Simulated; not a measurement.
# H on the O site in Al₂O₃: how the atoms around it move

H on the O site in Al₂O₃, a crystal with space group R3̄c: charge state +1, in a supercell of 80 atoms. The atoms were relaxed with PBE.

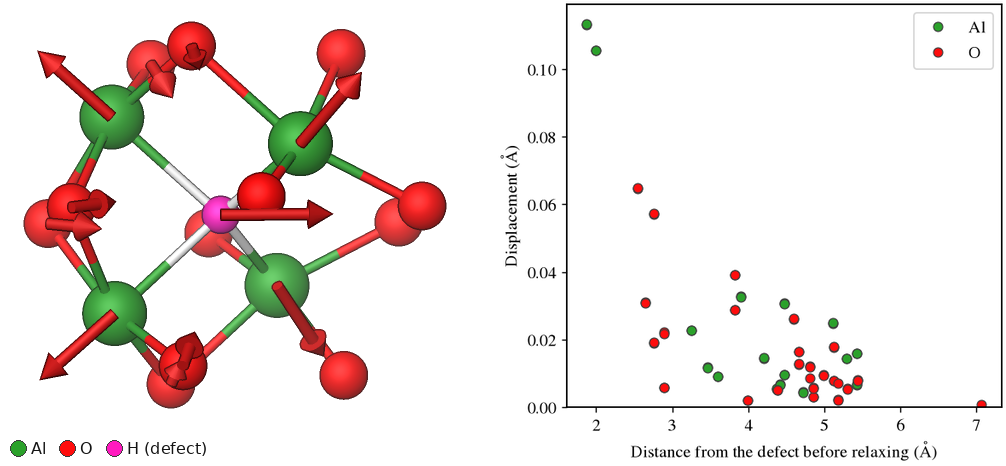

Left: the surroundings of the defect before relaxing, with arrows 13 times as long as the displacements. Right: how far each other atom moves.

The nearest neighbours of the H atom are four Al. Their distance from it grows from 1.93 to 2.06 Å on average. H itself leaves the site's centre by 0.12 Å. The largest displacement of another atom is 0.11 Å; beyond 4.8 Å, half the shortest distance between a defect and its periodic image, no atom moves by more than 0.03 Å.

The run (relaxation of atoms, PBE, Al32HO47, 80 atoms, charge +1, k-mesh 1×1×1, cutoff 420 eV) took 54 s on 4 threads of Arm Neoverse N1, shared host.
